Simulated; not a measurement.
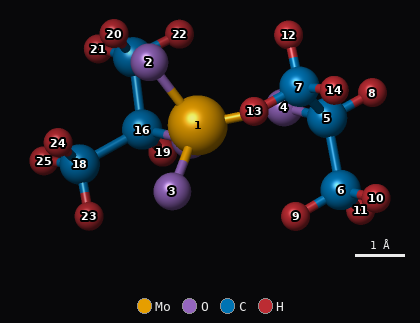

**Figure 1.** The input geometry (ball-and-stick view, seen at a tilt; atoms are numbered from 1 in the order of the input). Sticks mark near contacts.

## C6H14MoO4: single-point calculation

- system: C6H14MoO4 (MoO2(OiPr)2)
- method: RHF-MP2, frozen core/def2-SVP

The geometry comes from this level: PBE-D4/def2-SVP.

Input file
```yaml
crystal:
  periodic: [false, false, false]
  atoms:
    - {symbol: Mo, position_ang: [0.393555, 0.015654, 0.200578]}
    - {symbol: O, position_ang: [0.745119, -0.517318, 1.784043]}
    - {symbol: O, position_ang: [1.847664, 0.620724, -0.458563]}
    - {symbol: O, position_ang: [-0.900418, 1.365292, 0.235688]}
    - {symbol: C, position_ang: [-0.914940, 2.801932, 0.305725]}
    - {symbol: C, position_ang: [-0.346615, 3.390889, -0.981268]}
    - {symbol: C, position_ang: [-0.182245, 3.268260, 1.561453]}
    - {symbol: H, position_ang: [-1.992732, 3.068306, 0.391085]}
    - {symbol: H, position_ang: [0.718700, 3.105825, -1.102208]}
    - {symbol: H, position_ang: [-0.410623, 4.497515, -0.962088]}
    - {symbol: H, position_ang: [-0.910740, 3.026332, -1.862300]}
    - {symbol: H, position_ang: [-0.603342, 2.785288, 2.464853]}
    - {symbol: H, position_ang: [0.897153, 3.015969, 1.497775]}
    - {symbol: H, position_ang: [-0.271291, 4.366791, 1.679441]}
    - {symbol: O, position_ang: [-0.247057, -1.411027, -0.824719]}
    - {symbol: C, position_ang: [-0.108772, -2.842784, -0.830360]}
    - {symbol: C, position_ang: [-0.784994, -3.435162, 0.401723]}
    - {symbol: C, position_ang: [1.364988, -3.221915, -0.954554]}
    - {symbol: H, position_ang: [-0.649873, -3.173823, -1.745511]}
    - {symbol: H, position_ang: [-0.281187, -3.087377, 1.326928]}
    - {symbol: H, position_ang: [-0.737390, -4.542455, 0.374888]}
    - {symbol: H, position_ang: [-1.850478, -3.135079, 0.447029]}
    - {symbol: H, position_ang: [1.822420, -2.738156, -1.839683]}
    - {symbol: H, position_ang: [1.925467, -2.904097, -0.050313]}
    - {symbol: H, position_ang: [1.477592, -4.319595, -1.059661]}
basis:
  gaussian: {orbitals: def2-SVP, initial_orbitals: start.molden}
correlation: {method: mp2}
scf: {omitted_lower_state_checks: [starts]}
output: {orbitals: {seedname: orbitals}}
```

Command:
```bash
dft run in.yaml --threads 4 --pin off --events-out ev --progress --plain --max-ram 6963MiB
```

What the program printed
```
Functional definition: HF
  name "HF"
  cite "Fock, Z. Phys. 61, 126 (1930) doi:10.1007/BF01340294"
  parent pbe
  exchange = exact_x
  correlation = 0
these checks for a lower state are left out or cut short: starts
2451 factors; integrals over basis functions are off by at most 1.3e-3 eV
mean field evaluation 1: about -16378.0156 eV, gradient 3.3e1 eV
mean field evaluation 2: about -16380.1307 eV, gradient 1.9e0 eV
mean field evaluation 4: about -16380.6576 eV, gradient 1.6e0 eV
mean field evaluation 8: about -16380.6625 eV, gradient 2.3e-4 eV
mean field -16380.66246018 eV, -601.9782421996 hartree, gradient 3.5e-6 eV, S^2 0.000000; 0 other end points of the search recorded, 0 dependent functions left out
10 core orbitals not correlated: weight in the atoms' cores, before any rotation towards them, 1.000 or more for the frozen orbitals, at most 0.000 for the correlated occupied ones
reference -16380.66246018 eV, -601.9782421996 hartree; 38, 38 occupied and 193, 193 virtual orbitals, 2451 factors
second order -57.11082948 eV of doubles, -0.00000000 eV of singles
Total energy: -16437.77328966 eV, -604.0770264720 hartree
Checks for a lower state left out: starts
```

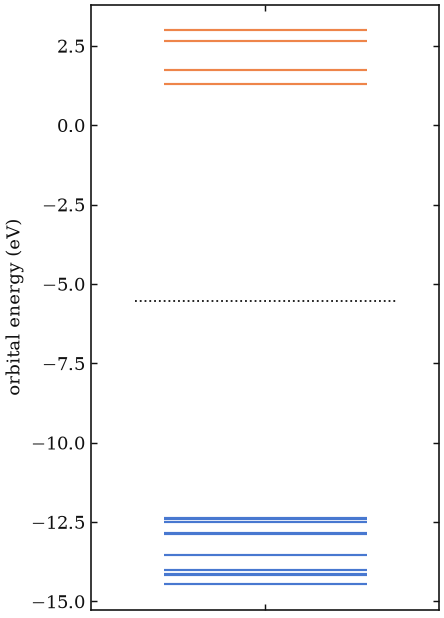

**Figure 2.** Orbital energies near the frontier; the dotted line parts filled from empty levels, and levels within 0.02 eV of each other stand side by side. Highest filled −12.37 eV, lowest empty 1.29 eV, 13.66 eV apart.

Results in brief

```csv
quantity,value
outcome,converged
total energy,−16437.7733 eV
mean-field energy,−16380.6625 eV
SCF solution under orbital rotations,stable
HOMO,−12.37 eV
LUMO,1.29 eV
hardware,"4 threads of Arm Neoverse V2, 23 GiB of memory available, shared host"
wall time,7.5 s (CPU time 29 s)
peak memory,0.81 GiB
```
